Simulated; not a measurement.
# Geometry relaxation, with input and output: EuCuSeF (part 1 of 3)

System: EuCuSeF (16 atoms in the cell).
Method: DFT PBE+U, scalar-relativistic, plane waves, PAW, Ueff = 6 eV on Eu f; Ueff = 5 eV on Cu d, spin-polarised.

The structure derives from an entry of the Crystallography Open Database. It belongs to a series of runs on one base structure; here: the perfect supercell shaken and relaxed. Figures and captions count atoms from 1; the log counts them from 0 in places.

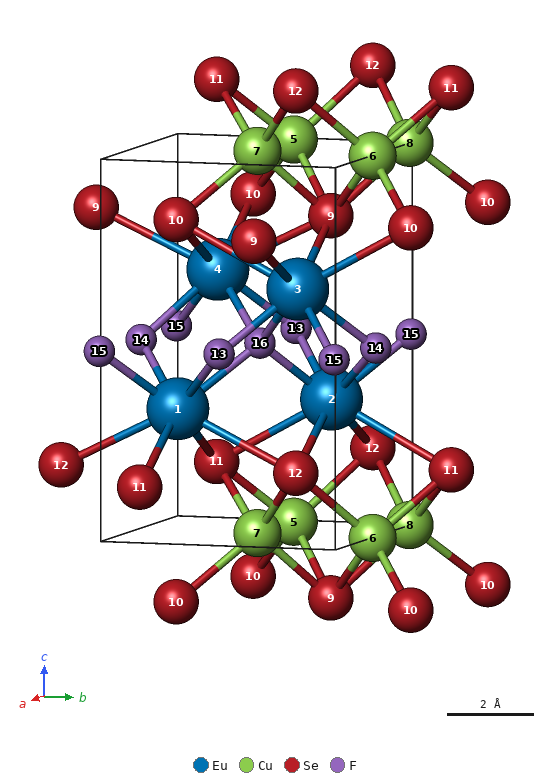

Figure 1. The structure as given in the input (ball-and-stick view of the cell of the calculation, seen slightly off an axis; bonded neighbours outside the cell are drawn too; atoms are numbered from 1 in the order of the input). An atom can appear more than once, as a periodic image.

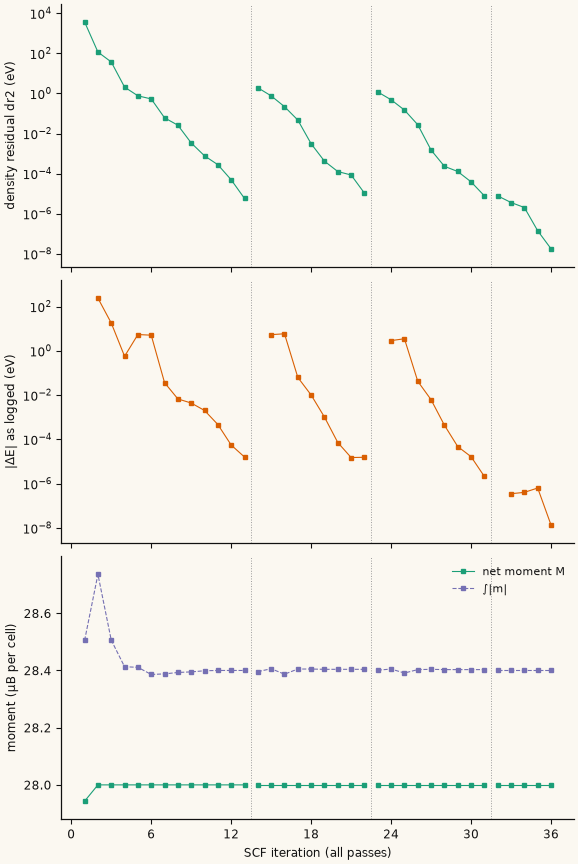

Figure 2. Convergence of the self-consistent field: density residual dr2, size of the energy change and magnetic moment against the SCF iteration. The dotted lines part the SCF passes of the relaxation: geometry steps, rejected trials and re-solves on a re-selected basis. The passes take 13, 9, 9 and 5 iterations. The net moment stays at 28.0 μB per cell.

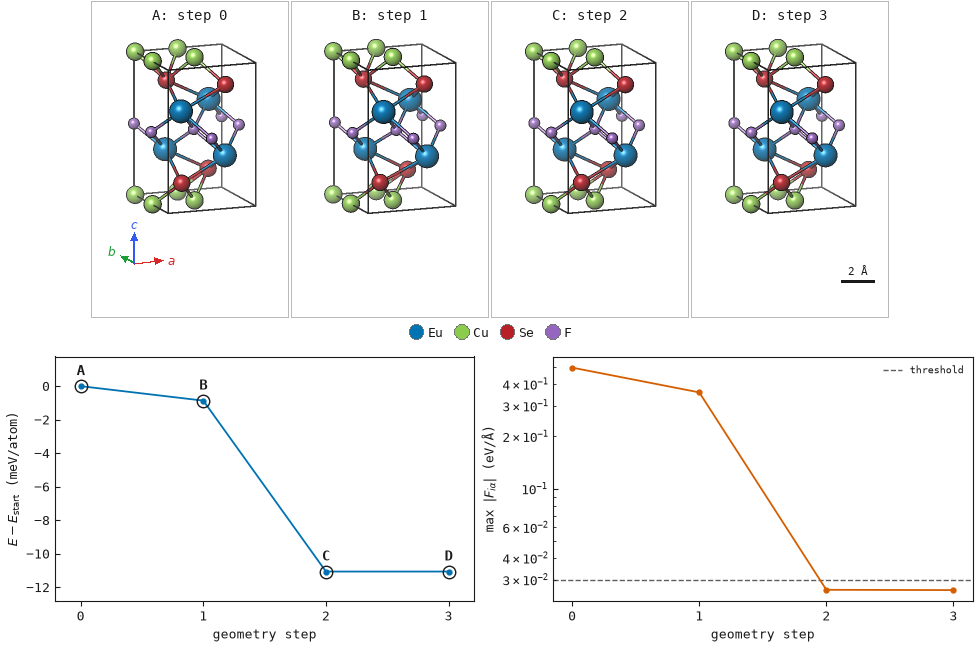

Figure 3. Frames of the relaxation (ball-and-stick view of the cell of the calculation, seen slightly off an axis) above the curves, on which the letters mark them (the first geometry is step 0 here and step 1 in the log).

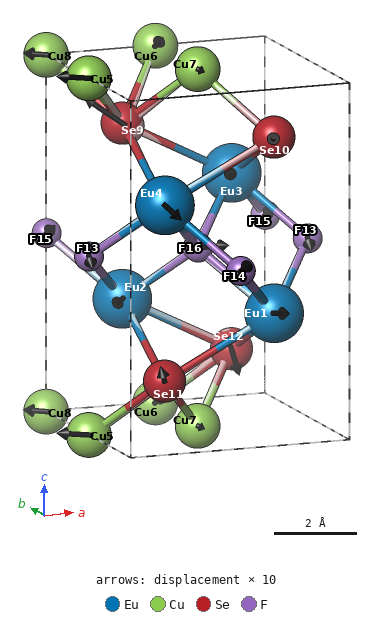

Figure 4. Start (faint) and end (solid) with the displacements as black arrows, magnified 10 times (ball-and-stick view of the cell of the calculation, seen slightly off an axis). Over 3 geometry steps the energy falls by 11.1 meV per atom. The largest force component goes from 0.5 to 0.026 eV/Å. Se9 moves most: 0.13 Å. Largest moves by element: Se 0.13 Å, F 0.10 Å, Cu 0.10 Å, Eu 0.08 Å. The cell doesn't change. Among the contacts that change: Eu2–F16 2.374 → 2.519 Å, Eu3–Se10 3.380 → 3.244 Å, Cu5–Se12 2.676 → 2.553 Å, Eu4–Se9 3.142 → 3.253 Å. Among the angles that change: Se9–Cu6–Se11 115.4° → 111.3°, Se9–Cu5–Se12 114.8° → 111.5°, Se9–Cu8–Se12 114.2° → 111.0°. The space group (tolerance 0.01 Å) goes from P1 (No. 1) to Pc (No. 7). (Atoms are counted from 1 in the order of the input.)

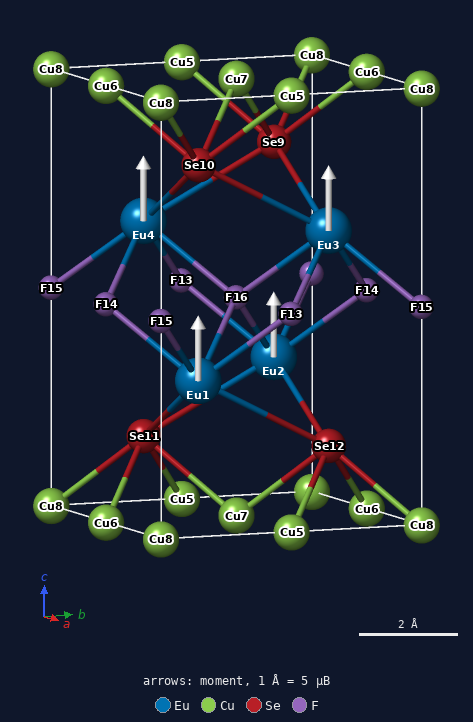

Figure 5. Magnetic moments of the sites as white arrows (ball-and-stick view of the cell of the calculation, seen slightly off an axis; atoms are numbered from 1 in the order of the input); small moments hardly show. The run is collinear, so the axis drawn is arbitrary. Site moments: all 4 Eu atoms (6.76 μB). They are counted near the atoms and needn't add up to the moment of the cell.

The input and output of the run follow.

**Input file**
```yaml
crystal:
  lattice:
    - [-4.0842291013, -4.0842291013, 0.0]
    - [4.0842291013, -4.0842291013, 0.0]
    - [0.0, 0.0, 8.9935728991]
  atoms:
    - { symbol: Eu, position: [0.741498114, 0.2436012318, 0.3354729223], spin: 7.43 }
    - { symbol: Eu, position: [0.2521976798, 0.7379748934, 0.3384628651], spin: 7.43 }
    - { symbol: Eu, position: [0.757421707, 0.7599073354, 0.6608190989], spin: 7.43 }
    - { symbol: Eu, position: [0.2444348619, 0.2509529074, 0.6670920097], spin: 7.43 }
    - { symbol: Cu, position: [0.0182014004, 0.5003176528, -0.0030997113] }
    - { symbol: Cu, position: [0.4934134832, -0.0076039336, -0.0028827184] }
    - { symbol: Cu, position: [0.4966363131, 0.5025275576, -0.0006123959] }
    - { symbol: Cu, position: [1.0094000954, -0.009259294, -0.0016009205] }
    - { symbol: Se, position: [0.2667446405, 0.7398626673, 0.8196277138] }
    - { symbol: Se, position: [0.7467296972, 0.2380655781, 0.8306473944] }
    - { symbol: Se, position: [0.2525764181, 0.2486676588, 0.1646766112] }
    - { symbol: Se, position: [0.7466408649, 0.7479886129, 0.1781272789] }
    - { symbol: F, position: [0.0028314864, 0.5049796456, 0.5016990196] }
    - { symbol: F, position: [0.5006655351, 0.0081128645, 0.4948760907] }
    - { symbol: F, position: [-0.0045261616, -0.007402207, 0.4970730507] }
    - { symbol: F, position: [0.491288904, 0.5113734952, 0.496318926] }
basis:
  ecutwfc: 420
  xc_grid: 2
kpoints:
  mp_grid: { grid: [3, 3, 2], shift: [0.0, 0.0, 0.5] }
hamiltonian:
  xc: pbe
  hubbard:
    sites:
      - { species: Eu, l: f, u_eff: 6.0 }
      - { species: Cu, l: d, u_eff: 5.0 }
scf:
  occupations: { method: gaussian, width: 0.02 }
  lower_state_search: "off"
output:
  forces: true
  stress: false
  eigenvalues: true
  populations: true
  hubbard: { sites: [{ species: Eu, l: f }] }
magnetization:
  spin_polarized: true
relax:
  adjacent_minimum: "off"
  f_tol: 0.03
  max_steps: 25
```

Launch command:
```bash
dft run input.yaml --threads 8 --pin off --max-ram 14336MiB --backend cpu --events-out ev --progress --plain --runs-dir out
```

**The program's output**
```
Eu: projections on atomic orbitals take those of the free atom [Kr 4d10] 4f7 5s2 5p6 5d0 6s2, of charge +0.00 (hamiltonian.pseudopotentials.projection_atoms); the dataset's partial waves leave at most 1.0e-3 of an orbital's norm unspanned inside its sphere
Cu: projections on atomic orbitals take those of the free atom [Ne] 3s2 3p6 3d10 4s1, of charge +0.00 (hamiltonian.pseudopotentials.projection_atoms); the dataset's partial waves leave at most 2.0e-6 of an orbital's norm unspanned inside its sphere
Se: projections on atomic orbitals take those of the free atom [Ar] 3d10 4s2 4p4, of charge +0.00 (hamiltonian.pseudopotentials.projection_atoms); the dataset's partial waves leave at most 2.3e-6 of an orbital's norm unspanned inside its sphere
F: projections on atomic orbitals take those of the free atom [He] 2s2 2p5, of charge +0.00 (hamiltonian.pseudopotentials.projection_atoms); the dataset's partial waves leave at most 1.6e-8 of an orbital's norm unspanned inside its sphere
Engine: dft, aarch64-unknown-linux-gnu
Pseudopotentials: kind: paw
Pseudopotential: Eu, paw, valence charge 17, recommended cutoff 420 eV (normal), Eu.paw
Pseudopotential: Cu, paw, valence charge 19, recommended cutoff 420 eV (normal), Cu.paw
Pseudopotential: Se, paw, valence charge 16, recommended cutoff 420 eV (normal), Se.paw
Pseudopotential: F, paw, valence charge 7, recommended cutoff 420 eV (normal), F.paw
Functional definition: PBE
  parameter kappa = 0.804
  parameter beta = 0.06672455060314922
  exchange = pbe_x(kappa = kappa, mu = beta*pi^2/3)
  correlation = pbe_c(beta = beta)
Crystal: 16 atoms, lattice volume = 300.042 Å³
Basis set: ecut = 420 eV, 5851 PW (Γ), exchange–correlation on 80×80×128 points (8 copies of the dense FFT grid, shifted against one another)
Bands: 160, of which v1, the nominal top of the filled ones, is band 118 counted from 1 (117 counted from 0)
Symmetry: 1 space group operations
Space group: P1 (ITA 1), of the structure as read, at distance tolerance 6.7e-5 Å
Magnetic group: BNS 1.1 (UNI 1), of the structure as read, at distance tolerance 6.7e-5 Å
k-points: 9 of 18 (time reversal used)
Non-local potential: Eu, projectors of the file, l = 0: 3, l = 1: 2, l = 2: 2, l = 3: 3
Non-local potential: Cu, projectors of the file, l = 0: 3, l = 1: 2, l = 2: 3, l = 3: 1
Non-local potential: Se, projectors of the file, l = 0: 2, l = 1: 2, l = 2: 3, l = 3: 1
Non-local potential: F, projectors of the file, l = 0: 2, l = 1: 2, l = 2: 1
PAW form: soft (Blöchl's): semilocal exchange-correlation on the pseudo side does not see the compensation charge
PAW one-centre angular grid: Eu, 590 points (default); XC on 64 Gauss nodes
PAW one-centre angular grid: Cu, 590 points (default); XC on 64 Gauss nodes
PAW one-centre angular grid: Se, 590 points (default); XC on 64 Gauss nodes
PAW one-centre angular grid: F, 110 points (default); XC on 64 Gauss nodes
Initial density: superposition of atomic densities (chi_scale 0.1, normalization cell, long waves kept whole (reshape's long-wave potential 6.06 eV rms))
Starting moments: Σ|m| = 29.72 μB on 4 of 16 sites
Initial wavefunctions: pseudopotential atomic-orbital guess
Functional: x = pbe(κ = 0.804, μ = 0.2195149727645171), c = pbe(β = 0.06672455060314922)
SCF iter   1: F=—  HF=-86941.193725 eV  |F-HF|=—  |Δ(HF+E_count)|=         —  Δρ=3.45e-1 (↑3.45e-1 ↓3.22e-1)  dr2=3.72e3  dr2_m=9.72e1  M=27.943 μB ∫|m|=28.505 μB  β_m=1.00  ethr=3.10e-3  ⟨swp⟩=10.2  Hψ=14758  notcnv=0  defer=57
preconditioner: auto → Resta (q_TF=auto, 2.621 Å⁻¹)  ε∞=3.7  [insulator: Δε(μ)=0.025 eV  Ē_g=16.265 eV  σ=0.020 eV  W_gap=0.61  n_scr=106 (ndim 8)  ℏωp=26.8 eV  f_vac=0.000  D(μ)=9.86/eV (n_scr^D=74)  ε∞_Penn≈3.7]
spin=Collinear: Resta preconditioning applied to the charge; magnetization (m = ρ↑ − ρ↓) channel mixes plain (no charge-response kernel on spin).
SCF iter   2: F=—  HF=-86702.678036 eV  |F-HF|=—  |Δ(HF+E_count)|=    2.39e2  Δρ=1.32e-1 (↑1.32e-1 ↓1.21e-1)  dr2=1.17e2  dr2_m=3.37e0  M=28.000 μB ∫|m|=28.736 μB  β_m=1.00  ethr=3.10e-3  ⟨swp⟩=13.7  Hψ=17724  notcnv=0  defer=587
SCF iter   3: F=—  HF=-86684.688734 eV  |F-HF|=—  |Δ(HF+E_count)|=    1.80e1  Δρ=6.58e-2 (↑6.58e-2 ↓6.15e-2)  dr2=3.74e1  dr2_m=3.51e-1  M=28.000 μB ∫|m|=28.506 μB  β_m=1.00  ethr=3.10e-3  ⟨swp⟩=11.3  Hψ=11792  notcnv=0  defer=499
SCF iter   4: F=—  HF=-86684.121529 eV  |F-HF|=—  |Δ(HF+E_count)|=   5.67e-1  Δρ=2.26e-2 (↑2.26e-2 ↓2.13e-2)  dr2=2.08e0  dr2_m=3.05e-2  M=28.000 μB ∫|m|=28.413 μB  β_m=0.30  ethr=3.10e-3  ⟨swp⟩=9.3  Hψ=9983  notcnv=0  defer=463
Mixer restart at iter 4: flushing history
spin-set hold released at iteration 4 (site moments contracting): the magnetisation degrees of freedom join the quasi-Newton model from the next iteration; the mixer history was flushed
SCF iter   5: F=—  HF=-86689.564628 eV  |F-HF|=—  |Δ(HF+E_count)|=    5.44e0  Δρ=1.21e-2 (↑1.21e-2 ↓1.18e-2)  dr2=7.64e-1  dr2_m=2.96e-2  M=28.000 μB ∫|m|=28.411 μB  β_m=0.61  ethr=8.81e-4  ⟨swp⟩=4.1  Hψ=5429  notcnv=0  defer=449
SCF iter   6: F=—  HF=-86694.648907 eV  |F-HF|=—  |Δ(HF+E_count)|=    5.08e0  Δρ=1.07e-2 (↑1.07e-2 ↓9.55e-3)  dr2=5.35e-1  dr2_m=3.87e-2  M=28.000 μB ∫|m|=28.386 μB  β_m=0.55  ethr=3.24e-4  ⟨swp⟩=7.1  Hψ=5351  notcnv=0  defer=447
SCF iter   7: F=—  HF=-86694.612421 eV  |F-HF|=—  |Δ(HF+E_count)|=   3.65e-2  Δρ=3.33e-3 (↑3.33e-3 ↓2.98e-3)  dr2=6.10e-2  dr2_m=8.88e-3  M=28.000 μB ∫|m|=28.388 μB  β_m=0.53  ethr=2.27e-4  ⟨swp⟩=4.1  Hψ=6056  notcnv=0  defer=442
SCF iter   8: F=—  HF=-86694.605691 eV  |F-HF|=—  |Δ(HF+E_count)|=   6.73e-3  Δρ=1.99e-3 (↑1.99e-3 ↓1.88e-3)  dr2=2.61e-2  dr2_m=2.26e-3  M=28.000 μB ∫|m|=28.393 μB  β_m=0.59  ethr=2.59e-5  ⟨swp⟩=5.1  Hψ=5569  notcnv=0  defer=446
SCF iter   9: F=—  HF=-86694.610081 eV  |F-HF|=—  |Δ(HF+E_count)|=   4.39e-3  Δρ=8.21e-4 (↑8.21e-4 ↓5.79e-4)  dr2=3.40e-3  dr2_m=6.59e-4  M=28.000 μB ∫|m|=28.395 μB  β_m=0.64  ethr=1.10e-5  ⟨swp⟩=4.1  Hψ=4756  notcnv=0  defer=441
SCF iter  10: F=—  HF=-86694.612112 eV  |F-HF|=—  |Δ(HF+E_count)|=   2.03e-3  Δρ=2.82e-4 (↑2.65e-4 ↓2.82e-4)  dr2=7.73e-4  dr2_m=8.40e-6  M=28.000 μB ∫|m|=28.399 μB  β_m=0.64  ethr=1.44e-6  ⟨swp⟩=3.6  Hψ=4905  notcnv=0  defer=439
SCF iter  11: F=—  HF=-86694.612582 eV  |F-HF|=—  |Δ(HF+E_count)|=   4.70e-4  Δρ=1.76e-4 (↑1.75e-4 ↓1.76e-4)  dr2=2.79e-4  dr2_m=8.22e-7  M=28.000 μB ∫|m|=28.400 μB  β_m=0.59  ethr=3.28e-7  ⟨swp⟩=2.8  Hψ=4904  notcnv=0  defer=436
SCF iter  12: F=—  HF=-86694.612638 eV  |F-HF|=—  |Δ(HF+E_count)|=   5.58e-5  Δρ=7.34e-5 (↑7.34e-5 ↓6.93e-5)  dr2=4.93e-5  dr2_m=7.84e-7  M=28.000 μB ∫|m|=28.400 μB  β_m=0.55  ethr=1.18e-7  ⟨swp⟩=2.4  Hψ=4809  notcnv=0  defer=435
SCF iter  13: F=-86694.612658 eV  HF=-86694.612654 eV  |F-HF|=4.01e-6  |Δ(HF+E_count)|=   1.60e-5  Δρ=2.15e-5 (↑2.12e-5 ↓2.15e-5)  dr2=5.77e-6  dr2_m=3.01e-8  M=28.000 μB ∫|m|=28.400 μB  ethr=9.53e-9  ⟨swp⟩=16.4  Hψ=21099  notcnv=0
SCF 1 converged in 13 iterations: F = -86694.612658 eV  dr2 = 5.77e-6
  greatest PAW one-centre occupation: 1.000 electrons in one spin orbital (limit 2), on the Cu atom at site 7 (counted from 0), in its partial waves of l = 0
relax step   1: F+E_penalty+E_count = -86694.61265787 eV  Δ(F+E_penalty+E_count) = +0.000e0 eV  max|allowed force component| = 4.974e-1 eV/Å  Δτ_max = 0.0000 Å  (13 SCF iters, dr2 threshold 2.25e-5 eV, accepted)
Initial density: handed on by an earlier stage of this run
Starting moments: Σ|m| = 29.72 μB on 4 of 16 sites; this step starts from the density that it was given
Initial wavefunctions: those handed on with the density
iter 1 solved again at ethr=8.13e-4 eV; its pass at ethr=3.10e-3 eV (dr2=1.92e0 eV) is discarded
```

Cost: the PBE+U relaxation behind this (16 atoms in its input) took 89 s (wall time) on 8 threads of Arm Neoverse V2, with a peak memory of 2.4 GiB. The host was shared with other jobs. The program was a development build.
